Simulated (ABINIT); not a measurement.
# A GW run on SnS2 (P-3m1) in ABINIT, with inputs changed, part 2 of 2

What do changed inputs do to GW on SnS2 (P-3m1)?

ABINIT 10.8.3; PBE and many-body steps on it, plane waves. Known limits of the many-body steps: not at the basis limit; no spin-orbit coupling; coarse k mesh.

So far. Step 2 (Screening, 3×3×2 mesh, 107 bands, screening to 136.1 eV): Local fields lower ε∞ by 14 %. On a Γ-centred mesh this coarse the value itself is usually too large, while a short band sum pulls it down. Step 3 (Base): The gap on the mesh goes from 1.88 eV to 2.74 eV, a correction of +0.87 eV.

### 6. Scissors in G

Level of this step: G0W0 on PBE, plane waves, norm-conserving pseudopotentials (ABINIT).

run.abi reads:

```
acell 3*1.0 Angstrom
rprim 
  3.645599877581 0.000000028408 0.000000000000
  -1.822799963392 3.157182091815 0.000000000000
  0.000000000000 0.000000000000 5.893400000000
ntypat 2
znucl 50 16
natom 3
typat 1 2 2
xred 
  0.000000000000 -0.000000000000 0.000000000000
  0.333333333333 0.666666666667 0.252241545386
  0.666666666667 0.333333333333 0.747758454614
pp_dirpath "pseudos"
pseudos "Sn.upf, S.upf"
ecut 38
ngkpt 3 3 2
nshiftk 1
shiftk 0 0 0
kptopt 1
chksymbreak 0
istwfk *1
occopt 1
irdwfk 1
optdriver 4
nband 107
gwcalctyp 0
ecutsigx 38
symsigma 1
nkptgw 2
kptgw 
  0.0000000000 0.0000000000 0.0000000000
  0.3333333333 0.0000000000 0.5000000000
bdgw 
  15 19
  16 19
ecuteps 5
irdscr 1
ppmodel 1
mbpt_sciss 0.5 eV
indata_prefix "in"
outdata_prefix "out"
tmpdata_prefix "tmp"
```

Started as:

```bash
$ OMP_NUM_THREADS=1 mpirun -n 4 abinit run.abi > log
```

What it wrote:

```text
.Version 10.8.3 of ABINIT. v10.8.2 released Aug 2026.

 Symmetries : space group P-3 m 1 (#164); Bravais hP (primitive hexag.)
[... echo of the input left out ...]
== DATASET  1 ==================================================================
-   mpi_nproc: 4, omp_nthreads: 1 (-1 if OMP is not activated)

--- !DatasetInfo
iteration_state: {dtset: 1, }
dimensions: {natom: 3, nkpt: 6, mband: 107, nsppol: 1, nspinor: 1, nspden: 1, mpw: 5179, }
cutoff_energies: {ecut:  38.0, pawecutdg:  -1.0, }
electrons: {nelect:   3.40000000E+01, charge:   0.00000000E+00, occopt:   1.00000000E+00, tsmear:   1.00000000E-02, }

 SIGMA: Calculation of the GW corrections

 Based on a program developped by R.W. Godby, V. Olevano, G. Onida, and L. Reining.
 Incorporated in ABINIT by V. Olevano, G.-M. Rignanese, and M. Torrent.
.Using double precision arithmetic ; gwpc =  8

[... cell and pseudopotentials left out ...]
--------------------------------------------------------------------------------

 ==== K-mesh for the wavefunctions ====
 Number of points in the irreducible wedge :     6
[... list of points left out ...]
 Together with 12 symmetry operations and time-reversal symmetry
 yields    18 points in the full Brillouin Zone.

 ==== Q-mesh for screening function ====
 Number of points in the irreducible wedge :     6
[... list of points left out ...]
 Together with 12 symmetry operations and time-reversal symmetry
 yields    18 points in the full Brillouin Zone.

 vcoul_init : cutoff-mode = AUXILIARY_FUNCTION
 q-points for optical limit:   1
     1)      0.000010    0.000020    0.000030
 setmesh: FFT mesh size selected  =    36x   36x   64
          total number of points  =        82944

 Number of electrons calculated from density =   34.0000; Expected =   34.0000
[...]
max omega for Sigma on real axis  [eV]           0.00
 zcut for avoiding poles [eV]                     0.10
 scissor energy [eV]                              0.50

 EPSILON^-1 parameters (SCR file):
 dimension of the eps^-1 matrix on file            251
 dimension of the eps^-1 matrix used               251
 number of plane-waves for wavefunctions          5179
 number of bands                                   107
 number of q-points in IBZ                           6
 number of frequencies                               2
 number of real frequencies                          1
 number of imag frequencies                          1

 matrix elements of self-energy operator (all in [eV])

 Perturbative Calculation

--- !SelfEnergy_ee
iteration_state: {dtset: 1, }
kpoint     : [   0.000,    0.000,    0.000, ]
spin       : 1
KS_gap     :    1.925
QP_gap     :    2.863
Delta_QP_KS:    0.937
data: !SigmaeeData |
     Band     E0 <VxcDFT>   SigX SigC(E0)      Z dSigC/dE  Sig(E)    E-E0       E
       15   4.422 -13.639 -16.287   2.288   0.771  -0.297 -13.917  -0.278   4.145
       16   4.422 -13.639 -16.287   2.288   0.771  -0.297 -13.917  -0.278   4.145
       17   4.746 -13.501 -16.067   2.190   0.772  -0.295 -13.792  -0.291   4.456
[...]
--- !SelfEnergy_ee
iteration_state: {dtset: 1, }
kpoint     : [   0.333,    0.000,    0.500, ]
spin       : 1
KS_gap     :    2.378
QP_gap     :    3.314
Delta_QP_KS:    0.936
data: !SigmaeeData |
     Band     E0 <VxcDFT>   SigX SigC(E0)      Z dSigC/dE  Sig(E)    E-E0       E
[...]
18   6.622 -12.867  -8.977  -3.233   0.796  -0.256 -12.242   0.625   7.247
       19   9.731 -11.008  -6.283  -4.188   0.803  -0.245 -10.479   0.530  10.261

== END DATASET(S) ==============================================================
================================================================================

 -outvars: echo values of variables after computation  --------
           etotal      0.0000000000E+00
            nband         107
             nkpt           6
          spgroup         164
 [... the other variables as echoed above ...]

 Calculation completed.
```

The job ended after 18 s (4 MPI ranks of Intel Xeon Platinum 8259CL at 2.50GHz (Skylake/Cascade Lake), shared host; peak memory 0.74 GiB; 72 s of CPU time).

This step gave:

```yaml
g0w0_gap_on_the_points_computed: 2.791 eV
starting_gap_on_the_mesh: 1.876 eV
k_of_the_valence_top: 0, 0, 0
k_of_the_conduction_bottom: 0.3333, 0, 0.5
z_at_the_valence_top: 0.772
z_at_the_conduction_bottom: 0.796
least_direct_g0w0_gap_on_the_computed_points: 2.862 eV
```

### 7. Broadening of the poles

run.abi, as its differences from that of step 6:

```diff
@@ -39,3 +39,3 @@
 ppmodel 1
-mbpt_sciss 0.5 eV
+zcut 0.01 eV
 indata_prefix "in"
```

What it wrote:

```text
.Version 10.8.3 of ABINIT. v10.8.2 released Aug 2026.

 Symmetries : space group P-3 m 1 (#164); Bravais hP (primitive hexag.)
[... echo of the input left out ...]
== DATASET  1 ==================================================================
-   mpi_nproc: 4, omp_nthreads: 1 (-1 if OMP is not activated)

--- !DatasetInfo
iteration_state: {dtset: 1, }
dimensions: {natom: 3, nkpt: 6, mband: 107, nsppol: 1, nspinor: 1, nspden: 1, mpw: 5179, }
cutoff_energies: {ecut:  38.0, pawecutdg:  -1.0, }
[...]
Band     E0 <VxcDFT>   SigX SigC(E0)      Z dSigC/dE  Sig(E)    E-E0       E
[...]
18   6.622 -12.867  -8.977  -3.200   0.795  -0.258 -12.319   0.548   7.170
       19   9.731 -11.008  -6.283  -4.158   0.802  -0.247 -10.553   0.455  10.186

== END DATASET(S) ==============================================================
================================================================================

 -outvars: echo values of variables after computation  --------
           etotal      0.0000000000E+00
            nband         107
             nkpt           6
          spgroup         164
 [... the other variables as echoed above ...]

 Calculation completed.
```

Wall time 14 s (4 MPI ranks); peak memory 0.74 GiB.

This step gave:

| Item | Value |
| --- | --- |
| G0W0 gap on the points computed | 2.743 eV |
| starting gap on the mesh | 1.876 eV |
| k of the valence top | 0, 0, 0 |
| k of the conduction bottom | 0.3333, 0, 0.5 |
| least direct G0W0 gap on the computed points | 2.812 eV |

Against G0W0 in ABINIT (3×3×2 mesh, 107 bands, screening to 136.1 eV, Godby-Needs plasmon pole), the gap moves by +0.000 eV.

### 8. Screening cutoff above the file's

run.abi, as its differences from that of step 7:

```diff
@@ -36,6 +36,5 @@
   16 19
-ecuteps 5
+ecuteps 20
 irdscr 1
 ppmodel 1
-zcut 0.01 eV
 indata_prefix "in"
```

What it wrote:

```text
.Version 10.8.3 of ABINIT. v10.8.2 released Aug 2026.

 Symmetries : space group P-3 m 1 (#164); Bravais hP (primitive hexag.)
[... echo of the input left out ...]
== DATASET  1 ==================================================================
-   mpi_nproc: 4, omp_nthreads: 1 (-1 if OMP is not activated)

--- !DatasetInfo
iteration_state: {dtset: 1, }
dimensions: {natom: 3, nkpt: 6, mband: 107, nsppol: 1, nspinor: 1, nspden: 1, mpw: 5179, }
cutoff_energies: {ecut:  38.0, pawecutdg:  -1.0, }
electrons: {nelect:   3.40000000E+01, charge:   0.00000000E+00, occopt:   1.00000000E+00, tsmear:   1.00000000E-02, }

 SIGMA: Calculation of the GW corrections

 Based on a program developped by R.W. Godby, V. Olevano, G. Onida, and L. Reining.
 Incorporated in ABINIT by V. Olevano, G.-M. Rignanese, and M. Torrent.
.Using double precision arithmetic ; gwpc =  8

[... cell and pseudopotentials left out ...]
--------------------------------------------------------------------------------

 ==== K-mesh for the wavefunctions ====
 Number of points in the irreducible wedge :     6
[... list of points left out ...]
 Together with 12 symmetry operations and time-reversal symmetry
 yields    18 points in the full Brillouin Zone.

 ==== Q-mesh for screening function ====
 Number of points in the irreducible wedge :     6
[... list of points left out ...]
 Together with 12 symmetry operations and time-reversal symmetry
 yields    18 points in the full Brillouin Zone.

 vcoul_init : cutoff-mode = AUXILIARY_FUNCTION
 q-points for optical limit:   1
     1)      0.000010    0.000020    0.000030
 setmesh: FFT mesh size selected  =    36x   36x   64
          total number of points  =        82944

 Number of electrons calculated from density =   34.0000; Expected =   34.0000
[...]
number of omega for Sigma on real axis              0
 max omega for Sigma on real axis  [eV]           0.00
 zcut for avoiding poles [eV]                     0.10

 EPSILON^-1 parameters (SCR file):
 dimension of the eps^-1 matrix on file            251
 dimension of the eps^-1 matrix used               251
 number of plane-waves for wavefunctions          5179
 number of bands                                   107
 number of q-points in IBZ                           6
 number of frequencies                               2
 number of real frequencies                          1
 number of imag frequencies                          1

 matrix elements of self-energy operator (all in [eV])

 Perturbative Calculation

--- !SelfEnergy_ee
iteration_state: {dtset: 1, }
kpoint     : [   0.000,    0.000,    0.000, ]
spin       : 1
KS_gap     :    1.925
QP_gap     :    2.812
Delta_QP_KS:    0.887
data: !SigmaeeData |
     Band     E0 <VxcDFT>   SigX SigC(E0)      Z dSigC/dE  Sig(E)    E-E0       E
       15   4.422 -13.639 -16.287   2.251   0.770  -0.299 -13.944  -0.305   4.117
       16   4.422 -13.639 -16.287   2.251   0.770  -0.299 -13.944  -0.305   4.117
       17   4.746 -13.501 -16.067   2.152   0.771  -0.298 -13.820  -0.319   4.427
[...]
--- !SelfEnergy_ee
iteration_state: {dtset: 1, }
kpoint     : [   0.333,    0.000,    0.500, ]
spin       : 1
KS_gap     :    2.378
QP_gap     :    3.265
Delta_QP_KS:    0.886
data: !SigmaeeData |
     Band     E0 <VxcDFT>   SigX SigC(E0)      Z dSigC/dE  Sig(E)    E-E0       E
[...]
18   6.622 -12.867  -8.977  -3.200   0.795  -0.259 -12.319   0.548   7.170
       19   9.731 -11.008  -6.283  -4.171   0.802  -0.247 -10.564   0.444  10.176

== END DATASET(S) ==============================================================
================================================================================

 -outvars: echo values of variables after computation  --------
           etotal      0.0000000000E+00
            nband         107
             nkpt           6
          spgroup         164
 [... the other variables as echoed above ...]

 Calculation completed.
```

Run time: 18 s. Hardware: 4 MPI ranks; peak memory 0.74 GiB.

The run ended normally, though the input holds a fault or crude settings.

The fault put into this input: screening cutoff above the file's. It printed a gap of 2.74 eV, the value of the sound run: the program fell back on what its files hold, so an unchanged gap is no proof of convergence.

### 9. Another k mesh than the file's

run.abi, as its differences from that of step 8:

```diff
@@ -16,3 +16,3 @@
 ecut 38
-ngkpt 3 3 2
+ngkpt 4 4 3
 nshiftk 1
@@ -36,3 +36,3 @@
   16 19
-ecuteps 20
+ecuteps 5
 irdscr 1
```

What it wrote:

```text
.Version 10.8.3 of ABINIT. v10.8.2 released Aug 2026.

 Symmetries : space group P-3 m 1 (#164); Bravais hP (primitive hexag.)
================================================================================
 Values of the parameters that define the memory need of the present run
     intxc =       0    ionmov =       0      iscf =       7    lmnmax =       6
     lnmax =       6     mgfft =      64  mpssoang =       3    mqgrid =    3091
     natom =       3  nloc_mem =       1    nspden =       1   nspinor =       1
    nsppol =       1      nsym =      12    n1xccc =    2501    ntypat =       2
    occopt =       1   xclevel =       2
-    mband =         107        mffmem =           1         mkmem =           3
       mpw =        5179          nfft =      102400          nkpt =           9
================================================================================
  Rough estimation (10% accuracy) of disk space for files :
================================================================================

--------------------------------------------------------------------------------
------------- Echo of variables that govern the present computation ------------
--------------------------------------------------------------------------------
 -outvars: echo values of preprocessed input variables --------
            acell      1.8897261259E+00  1.8897261259E+00  1.8897261259E+00 Bohr

             bdgw          15      19      16      19
      chksymbreak           0
             ecut      3.80000000E+01 Hartree
          ecuteps      5.00000000E+00 Hartree
         ecutsigx      3.80000000E+01 Hartree
          ecutwfn      3.80000000E+01 Hartree
-          fftalg         312
           irdscr           1
           irdwfk           1

[...]
.Using double precision arithmetic ; gwpc =  8

 Real(R)+Recip(G) space primitive vectors, cartesian coordinates (Bohr,Bohr^-1):
 R(1)=  6.8891853  0.0000001  0.0000000  G(1)=  0.1451550  0.0838053  0.0000000
 R(2)= -3.4445927  5.9662095  0.0000000  G(2)= -0.0000000  0.1676106  0.0000000
 R(3)=  0.0000000  0.0000000 11.1369120  G(3)=  0.0000000  0.0000000  0.0897915
 Unit cell volume ucvol=  4.5775295E+02 bohr^3
 Angles (23,13,12)=  9.00000000E+01  9.00000000E+01  1.20000000E+02 degrees

--- Pseudopotential description ------------------------------------------------
- Sn Generated using ONCVPSP code by D. R. Hamann
- 50.00000  22.00000  171031                  znucl, zion, pspdat
12 -101130 2 -1 1628                          pspcod,pspxc,lmax,lloc,mmax
     nproj     2     2     2
  pspatm : epsatm=   27.31087254
         --- l  ekb(1:nproj) -->
[...]
pspatm: atomic psp has been read  and splines computed

- S Generated using ONCVPSP code by D. R. Hamann
- 16.00000   6.00000  220131                  znucl, zion, pspdat
12 -101130 2 -1 1148                          pspcod,pspxc,lmax,lloc,mmax
     nproj     2     2     2
  pspatm : epsatm=    9.04179067
         --- l  ekb(1:nproj) -->
[...]
1    3.022426    0.737017
             2   -5.033160   -1.531047
 pspatm: atomic psp has been read  and splines computed

   1.54341143E+03                                ecore*ucvol(ha*bohr**3)
--------------------------------------------------------------------------------

--- !ERROR
message: |
    Cannot continue, basic dimensions/parameters reported in the header do not agree with input file.
    Check consistency between the content of the WFK external file and the input file.

--- !ERROR
message: |
    Cannot continue, basic dimensions/parameters reported in the header do not agree with input file.
    Check consistency between the content of the WFK external file and the input file.

--- from the log ---
Cannot continue, basic dimensions/parameters reported in the header do not agree with input file.
    Check consistency between the content of the WFK external file and the input file.
```

It took 2.9 s on 4 MPI ranks; peak memory 0.06 GiB.

The run stopped with an error after 2.9 s.

The program's words: Cannot continue, basic dimensions/parameters reported in the header do not agree with input file. Check consistency between the content of the WFK external file and the input file.

The fault put into this input: another k mesh than the file's.

### 10. The runs together

Times are wall times on 4 MPI ranks of Intel Xeon Platinum 8259CL at 2.50GHz (Skylake/Cascade Lake), shared host, good to a factor of about two. A run's time includes the screening step that it read.

| run | mesh | bands | screening cutoff (eV) | DFT gap (eV) | gap on the mesh (eV) | direct (eV) | ε∞ used | time |
| --- | --- | --- | --- | --- | --- | --- | --- | --- |
| base | 3×3×2 | 107 | 136.1 | 1.876 | 2.743 | 2.812 | 11.37 | 48 s |
| smaller part of the screening matrix | 3×3×2 | 107 | 32.7 | 1.876 | 2.598 | 2.654 | 11.37 | 38 s |
| exchange cutoff | 3×3×2 | 107 | 136.1 | 1.876 | 3.129 | 3.215 | 11.37 | 47 s |
| scissors in G | 3×3×2 | 107 | 136.1 | 1.876 | 2.791 | 2.862 | 11.37 | 50 s |
| broadening of the poles | 3×3×2 | 107 | 136.1 | 1.876 | 2.743 | 2.812 | 11.37 | 45 s |

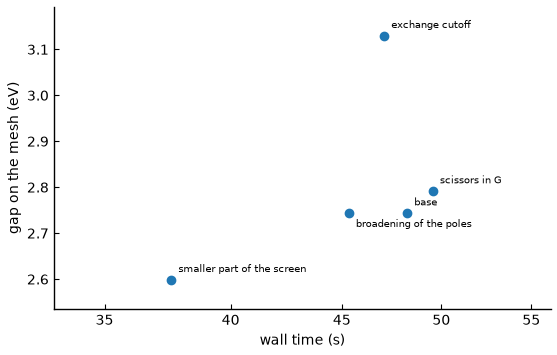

Result against wall time.

### 11. Outcome

| Property | Result |
| --- | --- |
| base | 2.743 eV |
| smaller part of the screening matrix | 2.598 eV |
| exchange cutoff | 3.129 eV |
| scissors in G | 2.791 eV |
| broadening of the poles | 2.743 eV |
| known limits | not at the basis limit; no spin-orbit coupling; coarse k mesh |

Smaller part of the screening matrix: −0.145 eV against base (keys changed: ecuteps). Exchange cutoff: +0.386 eV against base (keys changed: ecutsigx). Scissors in G: +0.048 eV against base (keys changed: mbpt_sciss). Broadening of the poles: no change against base (keys changed: zcut). Bands and cutoff are finite, so the gap is not at the basis limit. The miss can reach some tenths of an eV and take either sign; the mesh is an error of its own. In the G0W0 runs levels were corrected at 2 k points alone, so a gap called «on the mesh» is the least over those, and an edge elsewhere would be missed. The 3×3×2 mesh is coarse for this cell, which bears on the long-range parts of exchange and screening. The many-body steps are scalar-relativistic: spin-orbit coupling is not in them.

[Paths, hosts, dates, memory and timing lines, banners, echoed tables and standing remarks are left out of the program output.]

[Logs are printed without paths, hosts, clocks, repeated set-up lines and the standing remarks that a program may print on its own settings, such as how far it seeks lower states.]

[Runs of the session that timed out or met a known fault of the program may be left out.]

[Hosts, paths, dates, database ids (printed as entryN), source tags and the programs' standing remarks are cut or masked in the printed files.]

[G0W0 gaps are taken among the corrected bands and points alone; a level outside them can change the order at an edge.]

[Where the unnamed code stands beside ABINIT at settings called matched, ABINIT's density can come from a denser mesh and the files from another edition; pairs whose starting gaps differed by over 0.03 eV were left out, so agreement reads better than it is.]
